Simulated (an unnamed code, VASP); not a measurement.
## Cu2O (Cuprite): VASP beside the unnamed code

Aim: how closely do two programs agree when they are given the same cell, functional and k mesh? The cell comes out of the VASP series on this material, whose earlier steps may have relaxed, scaled or displaced it; both programs get it as it stands.

Main program and level: unnamed code; plane waves, with VASP 6.6.1 beside it; relaxation of cell and atoms at LDA.

## (1) The starting structure

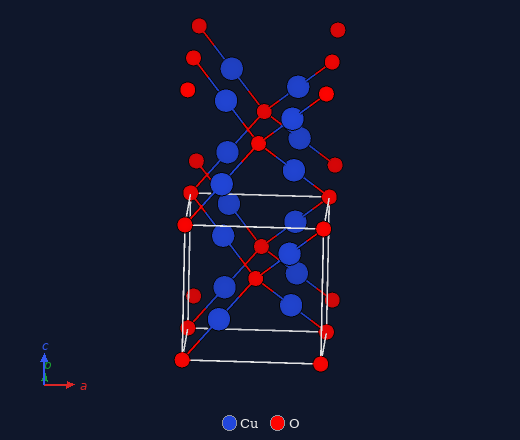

The starting structure, seen slightly off an axis (copper blue, oxygen red). 1×2×2 cells are drawn. Bonds to atoms that aren't drawn are left out. Some periodic images of atoms are drawn too.

Coordinates:

```cif
data_structure
_symmetry_space_group_name_H-M 'Pn-3m:1'
_symmetry_Int_Tables_number 224
_cell_length_a 4.1793
_cell_length_b 4.1793
_cell_length_c 4.1793
_cell_angle_alpha 90.000
_cell_angle_beta 90.000
_cell_angle_gamma 90.000
_cell_volume 73.00
loop_
_atom_site_label
_atom_site_type_symbol
_atom_site_symmetry_multiplicity
_atom_site_Wyckoff_symbol
_atom_site_fract_x
_atom_site_fract_y
_atom_site_fract_z
_atom_site_occupancy
Cu1 Cu 4 b 0.75000 0.25000 0.75000 1
O1 O 2 a 0.50000 0.50000 0.50000 1
```

## (2) VASP: relaxation of cell and atoms, LDA

The relaxed volume is the usual yardstick between codes: its relative difference is about their pressure difference at one cell divided by the bulk modulus.

Lines of VASP's logs that name or quote its potential files are left out.

File INCAR:

```
SYSTEM = Cu2O
PREC = Accurate
ENCUT = 520
EDIFF = 1E-06
NELM = 100
ISMEAR = 0
SIGMA = 0.03
LREAL = .FALSE.
ALGO = Normal
GGA = CA
NBANDS = 34
LORBIT = 11
LWAVE = .FALSE.
LCHARG = .FALSE.
KPAR = 4
IBRION = 2
NSW = 50
ISIF = 3
EDIFFG = -0.006
```

File POSCAR:

```
Cu2O
1.0
    4.1793353169      0.0000000000      0.0000000000
    0.0000000000      4.1793353169      0.0000000000
    0.0000000000      0.0000000000      4.1793353169
Cu O
4 2
Direct
    0.7500000000      0.2500000000      0.7500000000
    0.2500000000      0.7500000000      0.7500000000
    0.7500000000      0.7500000000      0.2500000000
    0.2500000000      0.2500000000      0.2500000000
    0.5000000000      0.5000000000      0.5000000000
    0.0000000000      0.0000000000      0.0000000000
```

File KPOINTS:

```
Automatic mesh
0
Gamma
6 6 6
0 0 0
```

Potentials, in the order of the species: Cu and O (LDA family, release 64).

On the command line:

```
mpirun -np 4 vasp_std
```

Numbers of over 12 decimals in the logs are rounded to 6 here.

The log of the run:

```text
[banner, memory and clock lines left out]
running    4 mpi-ranks, on    1 nodes
 distrk:  each k-point on    1 cores,    4 groups
 distr:  one band on    1 cores,    1 groups

 POSCAR found type information on POSCAR CuO
 POSCAR found :  2 types and       6 ions
 LDA part: xc-table for (Slater(with rela. corr.)+CA(PZ))
 , standard interpolation
 POSCAR, INCAR and KPOINTS ok, starting setup
 FFT: planning ... GRIDC
 FFT: planning ... GRID_SOFT
 FFT: planning ... GRID
 WAVECAR not read
 entering main loop
       N       E                     dE             d eps       ncg     rms          rms(c)
DAV:   1     0.537062958129E+03    0.53706E+03   -0.25497E+04  1368   0.268E+03
DAV:   2     0.568721087626E+02   -0.48019E+03   -0.46564E+03  1366   0.482E+02
DAV:   3    -0.325627471925E+02   -0.89435E+02   -0.86097E+02  1890   0.235E+02
DAV:   4    -0.387996355555E+02   -0.62369E+01   -0.61399E+01  2098   0.686E+01
DAV:   5    -0.388709310617E+02   -0.71296E-01   -0.71153E-01  1940   0.915E+00    0.189E+01
DAV:   6    -0.359697697920E+02    0.29012E+01   -0.63905E+01  1834   0.157E+02    0.124E+01
DAV:   7    -0.325710239249E+02    0.33987E+01   -0.15784E+01  1776   0.979E+01    0.318E+00
DAV:   8    -0.326463542197E+02   -0.75330E-01   -0.18328E+00  1838   0.899E+00    0.162E+00
DAV:   9    -0.326034778979E+02    0.42876E-01   -0.86507E-02  1906   0.438E+00    0.669E-01
DAV:  10    -0.325967259501E+02    0.67519E-02   -0.42806E-02  1874   0.362E+00    0.268E-01
DAV:  11    -0.325953644220E+02    0.13615E-02   -0.75467E-03  2140   0.105E+00    0.657E-02
DAV:  12    -0.325952986279E+02    0.65794E-04   -0.84720E-04  1836   0.312E-01    0.232E-02
DAV:  13    -0.325953076648E+02   -0.90369E-05   -0.16378E-04  1778   0.187E-01    0.139E-02
DAV:  14    -0.325953044782E+02    0.31866E-05   -0.21065E-05  1714   0.103E-01    0.384E-03
DAV:  15    -0.325953042948E+02    0.18336E-06   -0.83027E-07   788   0.148E-02
   1 F= -.32595304E+02 E0= -.32595304E+02  d E =-.325953E+02
 curvature:   0.00 expect dE= 0.000E+00 dE for cont linesearch  0.000E+00
 trial: gam= 0.00000 g(F)=  0.277E-56 g(S)=  0.313E-04 ort = 0.000E+00 (trialstep = 0.100E+01)
 search vector abs. value=  0.313E-04
 reached required accuracy - stopping structural energy minimisation
```

OUTCAR, selected parts (step 2):

```text
ion  position               nearest neighbor table
   1  0.750  0.250  0.750-   5 1.81   6 1.81
   2  0.250  0.750  0.750-   5 1.81   6 1.81
   3  0.750  0.750  0.250-   5 1.81   6 1.81
   4  0.250  0.250  0.250-   5 1.81   6 1.81
   5  0.500  0.500  0.500-   1 1.81   2 1.81   3 1.81   4 1.81
   6  0.000  0.000  0.000-   1 1.81   2 1.81   3 1.81   4 1.81

  LATTYP: Found a simple cubic cell.
 ALAT       =     4.1793353169

 Subroutine GETGRP returns: Found 48 space group operations
 (whereof 24 operations were pure point group operations)

The static configuration has the point symmetry T_d .
 The point group associated with its full space group is O_h .

 Found     20 irreducible k-points:

   k-points           NKPTS =     20   k-points in BZ     NKDIM =     20   number of bands    NBANDS=     34

   dimension x,y,z NGX =    32 NGY =   32 NGZ =   32
   dimension x,y,z NGXF=    64 NGYF=   64 NGZF=   64

   ENCUT  =  520.0 eV  38.22 Ry    6.18 a.u.   7.77  7.77  7.77*2*pi/ulx,y,z

   NELECT =      56.0000    total number of electrons

 k-points in reciprocal lattice and weights: Automatic mesh
   0.00000000  0.00000000  0.00000000       0.005
   0.16666667  0.00000000  0.00000000       0.028
   0.33333333  0.00000000  0.00000000       0.028
   0.50000000  0.00000000  0.00000000       0.014
   0.16666667  0.16666667  0.00000000       0.056
   0.33333333  0.16666667  0.00000000       0.111
   0.50000000  0.16666667  0.00000000       0.056
   0.33333333  0.33333333  0.00000000       0.056
   0.50000000  0.33333333  0.00000000       0.056
[...]
0.50000000  0.50000000  0.33333333       0.028
   0.50000000  0.50000000  0.50000000       0.005

 average (electrostatic) potential at core
       1 -66.5350       2 -66.5350       3 -66.5350       4 -66.5350       5 -72.7059
       6 -72.7059

 E-fermi :   5.2755

 k-point     1 :       0.0000    0.0000    0.0000
  band No.  band energies     occupation
    ...
     24       3.3985      2.00000
     25       3.3985      2.00000
     26       5.1158      2.00000
     27       5.1158      2.00000
     28       5.1158      2.00000
     29       5.8065      0.00000
     30       6.1528      0.00000
     31       6.1528      0.00000
     32      13.3699      0.00000
     33      13.3699      0.00000
    ...

 k-point     2 :       0.1667    0.0000    0.0000
  band No.  band energies     occupation
    ...
     24       3.3752      2.00000
     25       3.3752      2.00000
     26       4.1289      2.00000
     27       5.0398      2.00000
     28       5.0398      2.00000
     29       6.0523      0.00000
     30       6.6262      0.00000
     31       7.2188      0.00000
     32      12.8759      0.00000
     33      13.2187      0.00000
    ...

 k-point     3 :       0.3333    0.0000    0.0000
  band No.  band energies     occupation
    ...
     24       3.2907      2.00000
     25       3.5897      2.00000
     26       3.5897      2.00000
     27       4.8344      2.00000
     28       4.8344      2.00000
     29       6.7158      0.00000
     30       7.7735      0.00000
     31       7.9613      0.00000
     32      11.1793      0.00000
     33      12.9276      0.00000
    ...

  Total       -0.0359940     -0.0359940     -0.0359940      0.0000000      0.0000000      0.0000000
  in kB       -0.7899847     -0.7899847     -0.7899847      0.0000000      0.0000000      0.0000000
  external PRESSURE =      -0.7899847 kB  Pullay stress =       0.0000000 kB

  energy-cutoff  :      520.00
  volume of cell :       73.00
      direct lattice vectors                 reciprocal lattice vectors
     4.179335317  0.000000000  0.000000000     0.239272498  0.000000000  0.000000000
     0.000000000  4.179335317  0.000000000     0.000000000  0.239272498  0.000000000
     0.000000000  0.000000000  4.179335317     0.000000000  0.000000000  0.239272498

 POSITION                                       TOTAL-FORCE (eV/Angst)
 -----------------------------------------------------------------------------------
      3.13450      1.04483      3.13450         0.000000     -0.000000     -0.000000
      1.04483      3.13450      3.13450         0.000000      0.000000     -0.000000
      3.13450      3.13450      1.04483        -0.000000     -0.000000      0.000000
      1.04483      1.04483      1.04483        -0.000000      0.000000      0.000000
      2.08967      2.08967      2.08967        -0.000000     -0.000000      0.000000
      0.00000      0.00000      0.00000        -0.000000      0.000000      0.000000
 -----------------------------------------------------------------------------------
    total drift:                               -0.000000      0.000000      0.000000

  FREE ENERGIE OF THE ION-ELECTRON SYSTEM (eV)
  ---------------------------------------------------
  free  energy   TOTEN  =       -32.5953042948 eV

  energy  without entropy=      -32.5953042948  energy(sigma->0) =      -32.59530429

 reached required accuracy - stopping structural energy minimisation

 total charge
# of ion       s       p       d       tot
------------------------------------------
    1        0.452   0.370   9.236  10.058
    2        0.452   0.370   9.236  10.058
    3        0.452   0.370   9.236  10.058
    4        0.452   0.370   9.236  10.058
    5        1.531   3.500   0.000   5.031
    6        1.531   3.500   0.000   5.031
--------------------------------------------------
tot          4.869   8.481  36.943  50.293

[... 3 further parts left out ...]
```

CONTCAR:

```
Cu2O
   1.00000000000000
     4.1793353168999996    0.0000000000000000    0.0000000000000000
     0.0000000000000000    4.1793353168999996    0.0000000000000000
     0.0000000000000000    0.0000000000000000    4.1793353168999996
  Cu              O
     4     2
Direct
     0.7500000000000000    0.2500000000000000    0.7500000000000000
     0.2500000000000000    0.7500000000000000    0.7500000000000000
     0.7500000000000000    0.7500000000000000    0.2500000000000000
     0.2500000000000000    0.2500000000000000    0.2500000000000000
     0.5000000000000000    0.5000000000000000    0.5000000000000000
     0.0000000000000000    0.0000000000000000    0.0000000000000000
```

## (3) the unnamed code: relaxation of cell and atoms, LDA

The unnamed code runs on its default PAW (the set named soft_2) files.

The same cell, functional (in two slightly different forms), mesh and smearing now go to the unnamed code, which takes its cutoff from its data sets.

File input.yaml:

```yaml
crystal:
  lattice:
    - [4.1793353169, 0.0, 0.0]
    - [0.0, 4.1793353169, 0.0]
    - [0.0, 0.0, 4.1793353169]
  atoms:
    - { symbol: Cu, position: [0.75, 0.25, 0.75] }
    - { symbol: Cu, position: [0.25, 0.75, 0.75] }
    - { symbol: Cu, position: [0.75, 0.75, 0.25] }
    - { symbol: Cu, position: [0.25, 0.25, 0.25] }
    - { symbol: O, position: [0.5, 0.5, 0.5] }
    - { symbol: O, position: [0.0, 0.0, 0.0] }
hamiltonian:
  xc: lda
  pseudopotentials: { kind: paw }
kpoints:
  mp_grid: { grid: [6, 6, 6] }
scf:
  occupations: { method: gaussian, width: 0.03 }
relax:
  f_tol: 0.01
  max_steps: 60
  cell: { stress_tol: 0.05 }
output:
  forces: true
  stress: true
  write_density: true
  write_potential: true
  elf: true
  volumetric_format: npy
```

On the command line:

```
dft run input.yaml --threads 4 --pin off --max-ram 9216MiB --backend cpu --events-out ev --progress --plain --runs-dir out
```

The log of the run:

```text
Engine: dft, aarch64-unknown-linux-gnu
Pseudopotentials: kind: paw
Pseudopotential: Cu, paw, valence charge 19, recommended cutoff 420 eV (normal), Cu.paw
Pseudopotential: O, paw, valence charge 6, recommended cutoff 420 eV (normal), O.paw
Functional definition: SPW92
  exchange = slater_x
  correlation = pw_c
Crystal: 6 atoms, lattice volume = 73.000 Å³
Basis set: ecut = 420 eV, 1365 PW (Γ)
Bands: 53, of which v1, the nominal top of the filled ones, is band 44 counted from 1 (43 counted from 0)
Symmetry: 48 space group operations
Space group: Pn-3m (ITA 224), of the structure as read, at distance tolerance 4.2e-5 Å
k-points: 20 of 216
Non-local potential: Cu, projectors of the file, l = 0: 3, l = 1: 2, l = 2: 3, l = 3: 1
Non-local potential: O, projectors of the file, l = 0: 2, l = 1: 2, l = 2: 1
PAW form: soft (Blöchl's): semilocal exchange-correlation on the pseudo side does not see the compensation charge
PAW frozen core: Cu, regenerated for the run's functional, and the local potential with it (the file was generated under x = pbe(κ = 0.804, μ = 0.219515), c = pbe(β = 0.066725))
PAW frozen core: O, regenerated for the run's functional, and the local potential with it (the file was generated under x = pbe(κ = 0.804, μ = 0.219515), c = pbe(β = 0.066725))
PAW one-centre angular grid: Cu, 590 points (default); XC on 64 Gauss nodes
PAW one-centre angular grid: O, 110 points (default); XC on 64 Gauss nodes
Initial density: superposition of atomic densities (neutral atoms: chi_scale 0, normalization atom), corrected by the library's trained network
Initial wavefunctions: pseudopotential atomic-orbital guess
Functional: x = slater, c = lda
SCF iter   1: F=—  HF=-27330.670276 eV  |F-HF|=—  |Δ(HF+E_count)|=         —  Δρ=2.39e-2  dr2=2.48e-1  ethr=1.77e-3  ⟨swp⟩=6.2  Hψ=3747  notcnv=0
preconditioner: auto → Resta (q_TF=auto, 2.815 Å⁻¹)  ε∞=11.0  [insulator: Δε(μ)=0.674 eV  Ē_g=10.286 eV  σ=0.030 eV  W_gap=1.00  n_scr=26 (ndim 8)  ℏωp=32.5 eV  f_vac=0.015  D(μ)=0.00/eV (n_scr^D=0)  ε∞_Penn≈11.0]
SCF iter   2: F=—  HF=-27330.629995 eV  |F-HF|=—  |Δ(HF+E_count)|=   4.03e-2  Δρ=1.12e-2  dr2=5.47e-2  ethr=2.82e-4  ⟨swp⟩=2.2  Hψ=1865  notcnv=0  defer=62
SCF iter   3: F=—  HF=-27330.609745 eV  |F-HF|=—  |Δ(HF+E_count)|=   2.02e-2  Δρ=5.17e-3  dr2=9.51e-3  ethr=6.21e-5  ⟨swp⟩=2.4  Hψ=1920  notcnv=0  defer=62
SCF iter   4: F=—  HF=-27330.607952 eV  |F-HF|=—  |Δ(HF+E_count)|=   1.79e-3  Δρ=1.88e-3  dr2=1.29e-3  ethr=1.08e-5  ⟨swp⟩=2.2  Hψ=1376  notcnv=0  defer=62
SCF iter   5: F=—  HF=-27330.607578 eV  |F-HF|=—  |Δ(HF+E_count)|=   3.74e-4  Δρ=3.33e-4  dr2=6.02e-5  ethr=1.46e-6  ⟨swp⟩=2.4  Hψ=1426  notcnv=0  defer=62
SCF iter   6: F=—  HF=-27330.607568 eV  |F-HF|=—  |Δ(HF+E_count)|=   1.02e-5  Δρ=8.68e-5  dr2=2.45e-6  ethr=6.84e-8  ⟨swp⟩=2.1  Hψ=1495  notcnv=0  defer=62
SCF iter   7: F=—  HF=-27330.607568 eV  |F-HF|=—  |Δ(HF+E_count)|=   2.00e-7  Δρ=3.37e-5  dr2=4.48e-7  ethr=2.79e-9  ⟨swp⟩=1.4  Hψ=1181  notcnv=0  defer=62
SCF iter   8: F=-27330.607568 eV  HF=-27330.607568 eV  |F-HF|=4.93e-9  |Δ(HF+E_count)|=   5.72e-9  Δρ=3.24e-6  dr2=8.42e-9  ethr=1.14e-10  ⟨swp⟩=7.0  Hψ=6163  notcnv=0
SCF 1 converged in 8 iterations: F = -27330.607568 eV  dr2 = 8.42e-9
  greatest PAW one-centre occupation: 1.000 electrons in one spin orbital (limit 2), on the Cu atom at site 3 (counted from 0), in its partial waves of l = 0
relax step   1: F+E_penalty+E_count = -27330.60756792 eV  Δ(F+E_penalty+E_count) = +0.000e0 eV  max|allowed force component| = 4.626e-18 eV/Å  Δτ_max = 0.0000 Å  P = -1.326 GPa  Ω = 73.000 Å³  (8 SCF iters, dr2 threshold 1.00e-7 eV, accepted)
[...]
relax step   2: F+E_penalty+E_count = -27330.61054577 eV  Δ(F+E_penalty+E_count) = -2.978e-3 eV  max|allowed force component| = 3.045e-17 eV/Å  Δτ_max = 0.0000 Å  P = -0.690 GPa  Ω = 72.686 Å³  energy of the carried Pulay correction = +9.985e-4 eV  (6 SCF iters, dr2 threshold 6.00e-7 eV, accepted)
[...]
relax step   3: F+E_penalty+E_count = -27330.61234226 eV  Δ(F+E_penalty+E_count) = -1.796e-3 eV  max|allowed force component| = 2.660e-17 eV/Å  Δτ_max = 0.0000 Å  P = +0.011 GPa  Ω = 72.348 Å³  energy of the carried Pulay correction = +2.077e-3 eV  (6 SCF iters, dr2 threshold 6.00e-7 eV, accepted)
[...]
relax step   4: F+E_penalty+E_count = -27330.61015397 eV  Δ(F+E_penalty+E_count) = +2.188e-3 eV  max|allowed force component| = 2.660e-17 eV/Å  Δτ_max = 0.0000 Å  P = -0.031 GPa  Ω = 72.348 Å³  stress off target by 3.14e-2 GPa  SCF on the basis re-selected at this cell (its energy is not comparable with the rows above)  (7 SCF iters)
basis re-selected at this cell: Δ(F+E_penalty+E_count) = +2.188e-3 eV, ΔP = -0.042 GPa vs the last step (what re-selecting the basis moved, of the pressure what is left beyond the Pulay correction that the steps carried, after the strain that the cell walked since its last selection, with what the two solves' SCF thresholds leave and, on support functions, any second-order correction that the steps lacked; it is no m [...]
SCF converged after 7 iterations
Free energy (F): -27330.610154 eV
Harris-Foulkes:  -27330.610154 eV  (|F-HF|=1.46e-11)
Internal energy: -27330.610154 eV  (E = F + TS)
E sigma→0 (E₀):  -27330.610154 eV
Fermi energy:    12.089105 eV
--- Per-component energies (eV) ---
  E_band       = -1772.517404
  E_kinetic    = 1548.482854
  E_local      = -19279.163383  (includes V_loc(G=0)·N_el)
  E_nonlocal   = 1692.698447
  E_hartree    = 8401.863594
  E_xc         = -496.213276
  E_vxc        = -641.934418  (∫ρ·V_xc dr)
  E_paw        = -6676.185272  (= ΣΔE_a)
  E_vpaw       = -1896.334409  (= ΣTr[D̂ρ^β])
  E_aug_tail   = 0.006125  (compensation charges beyond the density's cutoff)
  E_ewald      = -12524.091726
  E_core_change = 1.992483  (= ΣΔE_core)
  E_smearing   = -0.000000  (= −TS)
  E_closure    = 0.000000  (closes the sum)
  Σ components = -27330.610154   (vs F -27330.610154, Δ=0.00e0)
--- Forces (eV/Å), atoms counted from 1 ---
  atom   1  Cu    -0.00000000    -0.00000000     0.00000000
  atom   2  Cu     0.00000000    -0.00000000     0.00000000
  atom   3  Cu    -0.00000000    -0.00000000     0.00000000
  atom   4  Cu     0.00000000    -0.00000000     0.00000000
  atom   5  O     -0.00000000    -0.00000000    -0.00000000
  atom   6  O      0.00000000     0.00000000     0.00000000
  max |Σ_I F_I| component: 3.09e-28 eV/Å
--- Stress (GPa, compression-positive) ---
       -0.031351       0.000000       0.000000
        0.000000      -0.031351      -0.000000
        0.000000      -0.000000      -0.031351
  P = ⅓ Tr σ = -0.0314 GPa (-0.314 kbar)
--- Band table (eV; the first three rows and the last of 20) ---
  k-point 0: bands = [... 40 lower, 10.0213, 11.7352, 11.7352, 11.7352, 12.4416, 12.7009, 12.7009, 19.9916, ... 5 higher]
  k-point 1: bands = [... 40 lower, 9.9944, 10.7146, 11.6577, 11.6577, 12.6850, 13.1855, 13.8059, 19.4928, ... 5 higher]
  k-point 2: bands = [... 40 lower, 10.1919, 10.1919, 11.4487, 11.4487, 13.3436, 14.3488, 14.5715, 17.7761, ... 5 higher]
  k-point 19: bands = [... 40 lower, 10.6550, 11.1112, 11.1112, 11.1112, 14.0468, 14.0468, 14.0468, 16.8176, ... 5 higher]
--- Relaxed structure (3 steps of the walk, 3 accepted, 1 SCFs on fresh bases) ---
  F+E_penalty+E_count = -27330.61015397 eV   max|allowed force component| = 2.660e-17 eV/Å   (the final SCF, on the basis selected at the relaxed cell)
  cell:  # Å, volume = 72.3479 Å³
    - [4.166857, 0.0, 0]
    - [0, 4.166857, 0]
    - [0, 0, 4.166857]
  atoms:
    - { symbol: Cu, position: [0.750000, 0.250000, 0.750000] }
    - { symbol: Cu, position: [0.250000, 0.750000, 0.750000] }
    - { symbol: Cu, position: [0.750000, 0.750000, 0.250000] }
    - { symbol: Cu, position: [0.250000, 0.250000, 0.250000] }
    - { symbol: O, position: [0.500000, 0.500000, 0.500000] }
    - { symbol: O, position: [0, 0, 0] }
```

Wall time 10 s (4 threads of Arm Neoverse N1, shared host); peak memory 0.39 GiB.

## (4) Differences

Known differences besides the PAW data sets themselves: the two LDA forms differ slightly; both relaxations stop at a tolerance, which leaves soft axes loose, and VASP keeps its plane-wave basis; the data sets hold 88 valence electrons in the unnamed code (default PAW (the set named soft_2) files) and 56 in VASP; the cutoff is 420 eV in the unnamed code and 520 eV in VASP; the unnamed code makes its cores anew for this functional, VASP keeps those of its LDA data sets; the unnamed code adds a Pulay correction to the stress that steers its cell, VASP none. Total energies have different zeros and are not compared.

Both answers:

| quantity | unnamed code | VASP | difference |
| --- | --- | --- | --- |
| volume (Å³) | 72.35 | 73.00 | -0.89 % |
| edge a after relaxation, in the typed setting (Å) | 4.167 | 4.179 | -0.30 % |

The walks stopped with -0.03 GPa left in the unnamed code and -0.08 GPa in VASP; each walk ends within a tolerance, so the volume difference is uncertain by about these residues over the bulk modulus, most in soft cells.

## (5) Summary of results

| Quantity | Value |
| --- | --- |
| difference in volume (relaxation of cell and atoms, LDA) | -0.89 % |

In words: The difference in volume is -0.89 % (relaxation of cell and atoms, LDA), within the 1.2 % picked in this series as the mark of a large difference, as far as the stopping tolerances let one tell. How closely two codes agree says nothing of how well the functional describes the real material.

[Lines on the potential files, build, host, timing and source positions are cut from VASP's logs without a mark.]

[Logs are printed without paths, hosts, clocks, repeated set-up lines and the standing remarks that a program may print on its own settings, such as how far it seeks lower states.]

[Hosts, paths, dates, database ids (printed as entryN), source tags and the programs' standing remarks are cut or masked in the printed files.]
